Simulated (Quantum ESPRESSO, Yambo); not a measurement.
InF3 (R-3c), treated twice.

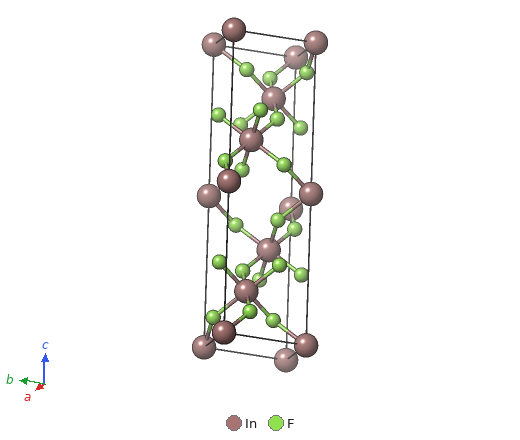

The structure (indium brown, fluorine green). Bonds to atoms that aren't drawn are left out. Some periodic images of atoms are drawn too.

```
In F
1.0
     2.60214    1.50235    4.90751
    -2.60214    1.50235    4.90751
     0.00000   -3.00469    4.90751
In F
2 6
Direct
  0.50000 0.50000 0.50000
  0.00000 0.00000 0.00000
  0.39571 0.75000 0.10429
  0.75000 0.10429 0.39571
  0.89571 0.60429 0.25000
  0.25000 0.89571 0.60429
  0.60429 0.25000 0.89571
  0.10429 0.39571 0.75000
```

The cell and positions are those that the Materials Project relaxed with its own functionals (PBE, PBE+U or r2SCAN), kept fixed.

The first (Yambo, G0W0 on LDA, norm-conserving files, 4×4×4 mesh, 133 bands, screening to 95.2 eV, Godby-Needs plasmon pole) moved the gap on the mesh from 4.01 eV to 7.80 eV.

**Question.** What gap does the second give (Yambo, G0W0 on LDA, norm-conserving files, 4×4×4 mesh, 265 bands, screening to 149.7 eV, Godby-Needs plasmon pole)?

7.59 eV, that is −0.20 eV from the first. More bands and a higher cutoff deepen the correlation part, unequally for the two edges.

In the G0W0 run levels were corrected at 2 k points alone, so a gap called «on the mesh» is the least over those, and an edge elsewhere would be missed.

The many-body steps are scalar-relativistic: spin-orbit coupling is not in them.

Measured cost of this study's runs, whether or not they are used above (LDA, InF3, 8 atoms, cutoff 80 Ry), on shared hosts:

| program | run | k-mesh | bands | hardware | wall time |
| --- | --- | --- | --- | --- | --- |
| Quantum ESPRESSO's pw.x | SCF | 6×6×6 | – | 4 MPI ranks of Arm Neoverse V2 | 65 s |
| Quantum ESPRESSO's pw.x | states at fixed density | 4×4×4 | 265 | 4 MPI ranks of Arm Neoverse V2 | 92 s |

Each time is that of one step. Some steps read the files of earlier runs, which need not all be listed here.

[Paths, hosts, dates, memory and timing lines, banners, echoed tables and standing remarks are left out of the program output.]

[Logs are printed without paths, hosts, clocks, repeated set-up lines and the standing remarks that a program may print on its own settings, such as how far it seeks lower states.]

[Runs of the session that timed out or met a known fault of the program may be left out.]

[Hosts, paths, dates, database ids (printed as entryN), source tags and the programs' standing remarks are cut or masked in the printed files.]

[This study's Quantum ESPRESSO runs used version 7.5.]
